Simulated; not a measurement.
## Single-point calculation of W

The run: single-point calculation of W (Pm-3n, 8 atoms in the cell). Method and program: DFT r2SCAN, scalar-relativistic, plane waves, PAW, no spin polarisation.

The structure derives from an entry of the Crystallography Open Database.

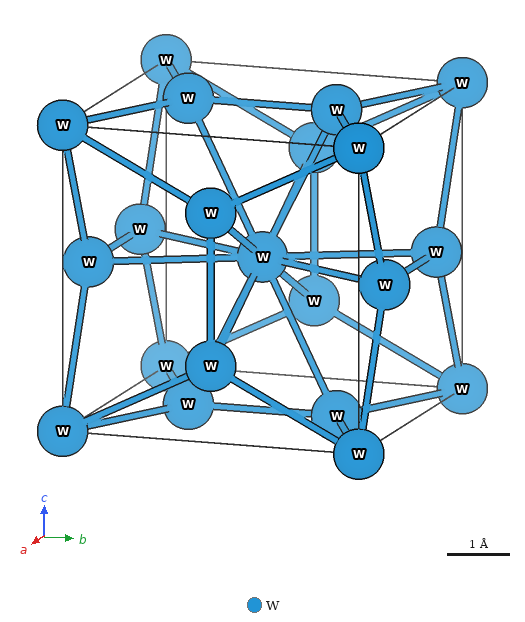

Figure 1. The input geometry (ball-and-stick view of the cell of the calculation, seen slightly off an axis). An atom can appear more than once, as a periodic image.

The input
```yaml
crystal:
  lattice:
    - [5.083, 0.0, 0.0]
    - [0.0, 5.083, 0.0]
    - [0.0, 0.0, 5.083]
  atoms:
    - { symbol: W, position: [0.0, 0.0, 0.0] }
    - { symbol: W, position: [0.5, 0.5, 0.5] }
    - { symbol: W, position: [0.0, 0.5, 0.25] }
    - { symbol: W, position: [0.0, 0.5, 0.75] }
    - { symbol: W, position: [0.25, 0.0, 0.5] }
    - { symbol: W, position: [0.75, 0.0, 0.5] }
    - { symbol: W, position: [0.5, 0.75, 0.0] }
    - { symbol: W, position: [0.5, 0.25, 0.0] }
basis:
  ecutwfc: 500
kpoints:
  mp_grid: { grid: [4, 4, 4] }
hamiltonian:
  xc: r2scan
scf:
  occupations: { method: gaussian, width: 0.1 }
output:
  forces: true
  stress: true
  eigenvalues: true
```

Launched with:
```bash
dft run input.yaml --threads 2 --pin off --max-ram 5120MiB --backend cpu --events-out ev --progress --plain --runs-dir out
```

Output
```
Engine: dft, x86_64-unknown-linux-gnu
Pseudopotentials: kind: paw
Pseudopotential: W, paw, valence charge 14, recommended cutoff 500 eV (meta_gga), W.paw
Functional definition: r2SCAN
  parameter k0 = 0.174
  parameter k1 = 0.065
  parameter a1 = 4.9479
  exchange = r2scan_x(k0 = k0, k1 = k1, a1 = a1)
  correlation = r2scan_c
Crystal: 8 atoms, lattice volume = 131.329 Å³
Basis set: ecut = 500 eV, 3287 PW (Γ), exchange–correlation on 160×160×160 points (64 copies of the dense FFT grid, shifted against one another)
Bands: 68, of which v1, the nominal top of the filled ones, is band 56 counted from 1 (55 counted from 0)
Symmetry: 48 space group operations
Space group: Pm-3n (ITA 223), of the structure as read, at distance tolerance 5.1e-5 Å
k-points: 10 of 64
Non-local potential: W, projectors of the file, l = 0: 3, l = 1: 2, l = 2: 2, l = 3: 1
PAW form: soft (Blöchl's): semilocal exchange-correlation on the pseudo side does not see the compensation charge
PAW frozen core: W, regenerated for the run's functional (the file was generated under x = pbe(κ = 0.804, μ = 0.2195149727645171), c = pbe(β = 0.06672455060314922))
PAW one-centre angular grid: W, 590 points (default); XC on 160 Gauss nodes
Initial density: superposition of atomic densities (neutral atoms: chi_scale 0, normalization atom), corrected by the library's trained network
Initial wavefunctions: pseudopotential atomic-orbital guess
Functional: x = r2scan, c = r2scan; τ floored in thin density (d = 2e-4 eV/Å³)
SCF iter   1: F=—  HF=-83177.354812 eV  |F-HF|=—  |Δ(HF+E_count)|=         —  Δρ=6.16e-3  dr2=1.37e-2  dr2_τ=3.58e-1  ethr=1.77e-3  ⟨swp⟩=4.4  Hψ=2526  notcnv=0
preconditioner: auto → Kerker (q_TF=auto, 2.657 Å⁻¹)  [metal: Δε(μ)=0.015 eV  Ē_g=5.278 eV  σ=0.100 eV  W_gap=0.08  n_scr=32 (ndim 8)  ℏωp=22.4 eV  f_vac=0.000  D(μ)=3.73/eV (n_scr^D=26)]
SCF iter   2: F=—  HF=-83177.476304 eV  |F-HF|=—  |Δ(HF+E_count)|=   1.21e-1  Δρ=4.26e-3  dr2=6.98e-3  dr2_τ=1.46e-3  ethr=1.22e-5  ⟨swp⟩=2.0  Hψ=1349  notcnv=0
SCF iter   3: F=—  HF=-83177.483134 eV  |F-HF|=—  |Δ(HF+E_count)|=   6.83e-3  Δρ=9.88e-4  dr2=2.41e-3  dr2_τ=6.17e-4  ethr=6.23e-6  ⟨swp⟩=2.0  Hψ=884  notcnv=0
SCF iter   4: F=—  HF=-83177.483012 eV  |F-HF|=—  |Δ(HF+E_count)|=   1.22e-4  Δρ=3.34e-4  dr2=6.95e-5  dr2_τ=1.83e-5  ethr=2.15e-6  ⟨swp⟩=2.0  Hψ=848  notcnv=0
SCF iter   5: F=—  HF=-83177.483002 eV  |F-HF|=—  |Δ(HF+E_count)|=   9.56e-6  Δρ=9.60e-5  dr2=7.89e-6  dr2_τ=9.67e-7  ethr=6.21e-8  ⟨swp⟩=2.0  Hψ=885  notcnv=0
SCF iter   6: F=—  HF=-83177.483007 eV  |F-HF|=—  |Δ(HF+E_count)|=   4.56e-6  Δρ=1.46e-5  dr2=2.91e-7  dr2_τ=3.63e-8  ethr=7.04e-9  ⟨swp⟩=2.9  Hψ=1174  notcnv=0
SCF iter   7: F=-83177.483007 eV  HF=-83177.483007 eV  |F-HF|=1.18e-9  |Δ(HF+E_count)|=   2.42e-9  Δρ=2.14e-6  dr2=6.55e-9  dr2_τ=2.67e-9  ethr=8.93e-11  ⟨swp⟩=10.2  Hψ=2521  notcnv=0
SCF 1 converged in 7 iterations: F = -83177.483007 eV  dr2 = 6.55e-9
  greatest PAW one-centre occupation: 0.999 electrons in one spin orbital (limit 2), on the W atom at site 7 (counted from 0), in its partial waves of l = 0
```

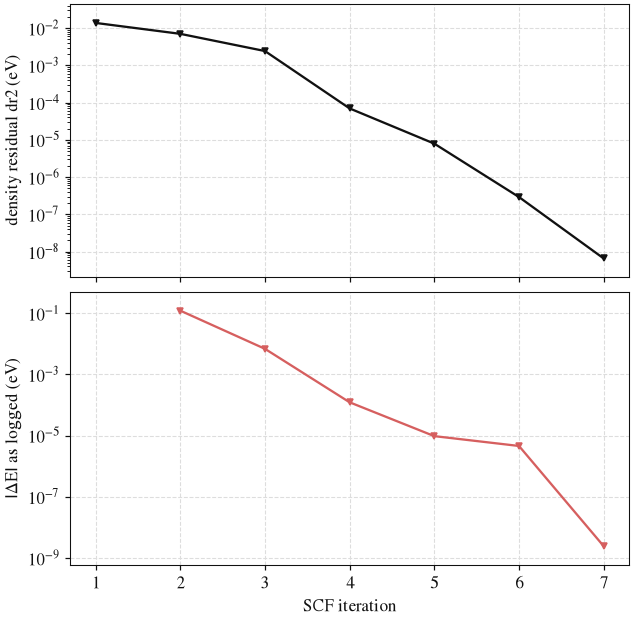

Figure 2. Convergence of the self-consistent field: density residual dr2 and size of the energy change against the SCF iteration. The residual falls at every step.

```
SCF converged after 7 iterations
Free energy (F): -83177.483007 eV
Harris-Foulkes:  -83177.483007 eV  (|F-HF|=1.18e-9)
Internal energy: -83177.463421 eV  (E = F + TS)
E sigma→0 (E₀):  -83177.473214 eV
Entropy (-TS):   -0.019586 eV (-2.448 meV/atom)
Fermi energy:    21.533069 eV
--- Per-component energies (eV) ---
  E_band       = -864.654535
  E_kinetic    = 3595.897368
  E_local      = -5049.035911  (includes V_loc(G=0)·N_el)
  E_nonlocal   = 8.736328
  E_hartree    = 1805.865397
  E_xc         = -1989.161977
  E_vxc        = -2074.621618  (∫ρ·V_xc dr)
  E_paw        = -68744.457122  (= ΣΔE_a)
  E_vpaw       = -1064.450629  (= ΣTr[D̂ρ^β])
  E_aug_tail   = -0.000338  (compensation charges beyond the density's cutoff)
  E_vtau       = 107.087513  (kinetic-family band-sum trace: ∫τ·v_τ [+ j·A + Jᵃ·Aᵃ] dr)
  E_ewald      = -12800.603576
  E_core_change = -4.703590  (= ΣΔE_core)
  E_smearing   = -0.019586  (= −TS)
  E_closure    = 0.000000  (closes the sum)
  Σ components = -83177.483007   (vs F -83177.483007, Δ=0.00e0)
--- Forces (eV/Å), atoms counted from 1 ---
  atom   1  W      0.00000000    -0.00000000    -0.00000000
  atom   2  W      0.00000000    -0.00000000     0.00000000
  atom   3  W      0.00000000     0.00000000    -0.00000000
  atom   4  W     -0.00000000     0.00000000     0.00000000
  atom   5  W     -0.00000000     0.00000000     0.00000000
  atom   6  W      0.00000000    -0.00000000    -0.00000000
  atom   7  W     -0.00000000     0.00000000     0.00000000
  atom   8  W      0.00000000     0.00000000     0.00000000
  max |Σ_I F_I| component: 1.68e-17 eV/Å
--- Stress (GPa, compression-positive) ---
       -5.752479      -0.000000       0.000000
        0.000000      -5.752479       0.000000
        0.000000       0.000000      -5.752479
  P = ⅓ Tr σ = -5.7525 GPa (-57.525 kbar)
--- Band table (eV; the first three rows and the last of 10) ---
  k-point 0: bands = ["-54.5620", "-54.5143", "-54.5143", "-54.3687", "-54.3687", "-54.3687", "-54.1086", "-54.0972", "-19.0368", "-19.0368", "-18.8928", "-18.5249", "-18.5249", "-18.5249", "-18.1862", "-18.1862", "-18.1862", "-17.9766", "-17.9766", "-17.9766", "-17.8744", "-17.8744", "-17.8744", "-17.5313", "-17.5313", "-17.5313", "-17.5158", "-17.5158", "-17.5158", "-17.1945", "-17.1945", "-17.1945", "11.6837", "15.3131", "15.3131", "16.3190", "16.9018", "16.9018", "16.9018", "17.4418", "17.8828", "17.8828", "17.8828", "18.4253", "18.4253", "18.4253", "18.6752", "19.1294", "19.1294", "19.1294", "19.1631", "19.1631", "19.8396", "19.8396", "20.9689", "20.9689", "20.9689", "23.0832", "23.0832", "23.0832", "23.1558", "23.1558", "23.1558", "23.2290", "23.2290", "24.5514", "24.5514", "25.4732"]
  k-point 1: bands = ["-54.5502", "-54.5185", "-54.4975", "-54.3925", "-54.3687", "-54.3687", "-54.1076", "-54.0996", "-19.0459", "-18.9883", "-18.7357", "-18.5085", "-18.5085", "-18.4034", "-18.2444", "-18.2444", "-18.1097", "-17.9618", "-17.9444", "-17.9444", "-17.8993", "-17.8993", "-17.8895", "-17.6576", "-17.5714", "-17.5135", "-17.5135", "-17.4923", "-17.4923", "-17.4593", "-17.1992", "-17.1992", "12.2697", "15.0333", "15.5938", "15.7998", "16.8615", "16.8615", "17.2625", "17.5824", "17.5824", "17.6431", "17.9444", "17.9483", "18.4514", "18.5145", "18.5729", "18.5729", "19.5462", "19.5462", "19.6700", "19.7848", "20.0406", "20.0889", "20.7842", "20.7842", "21.5183", "21.5609", "22.7369", "22.7369", "23.0902", "23.3546", "23.7379", "23.7379", "24.0329", "24.1647", "25.0962", "25.1531"]
  k-point 2: bands = ["-54.5311", "-54.5311", "-54.4479", "-54.4479", "-54.3687", "-54.3687", "-54.1043", "-54.1043", "-19.0303", "-19.0303", "-18.4933", "-18.4933", "-18.2803", "-18.2803", "-18.1739", "-18.1739", "-18.1203", "-18.1203", "-17.9783", "-17.9783", "-17.9257", "-17.9257", "-17.8765", "-17.8765", "-17.6872", "-17.6872", "-17.4965", "-17.4965", "-17.4700", "-17.4700", "-17.2045", "-17.2045", "13.7351", "13.7351", "15.5474", "15.5474", "16.7750", "16.7750", "17.3596", "17.3596", "17.5248", "17.5248", "18.1405", "18.1405", "18.6695", "18.6695", "18.8799", "18.8799", "19.6756", "19.6756", "20.1376", "20.1376", "20.1399", "20.1399", "20.4386", "20.4386", "22.0279", "22.0279", "22.1294", "22.1294", "22.6811", "22.6811", "23.6137", "23.6137", "24.3834", "24.3834", "24.8437", "24.8437"]
  k-point 9: bands = ["-54.4481", "-54.4481", "-54.4481", "-54.4481", "-54.4481", "-54.4481", "-54.1088", "-54.1088", "-18.3422", "-18.3422", "-18.3422", "-18.3422", "-18.3422", "-18.3422", "-18.2392", "-18.2392", "-17.9783", "-17.9783", "-17.9783", "-17.9783", "-17.9783", "-17.9783", "-17.9350", "-17.9350", "-17.9350", "-17.9350", "-17.5866", "-17.5866", "-17.5866", "-17.5866", "-17.5866", "-17.5866", "16.0966", "16.0966", "16.0966", "16.0966", "16.0966", "16.0966", "16.5754", "16.5754", "18.0045", "18.0045", "18.0045", "18.0045", "18.9150", "18.9150", "18.9150", "18.9150", "18.9150", "18.9150", "19.8570", "19.8570", "19.8570", "19.8570", "19.8570", "19.8570", "22.7833", "22.7833", "22.7833", "22.7833", "22.7833", "22.7833", "24.5673", "24.5673", "24.5673", "24.5673", "24.5673", "24.5673"]
```

Key numbers

- outcome: converged
- space group (tolerance 0.01 Å): Pm-3n (223)
- electrons treated: 112
- free energy: −83177.4830 eV
- Fermi energy: 21.533 eV
- gap on the k-point mesh: none (metallic)
- pressure: −5.75 GPa
- largest force (length of the vector): under 0.001 eV/Å
- hardware: 2 threads of Oxide Virtual Turin-like (Zen 5), 32 GiB of memory available, shared host
- wall time: 7.3 s (CPU time 13 s)
- peak memory: 0.72 GiB

Remarks

Spin–orbit coupling is left out, which matters for W. The cell is under a tension of 5.8 GPa at this level, so it is not at its equilibrium volume.
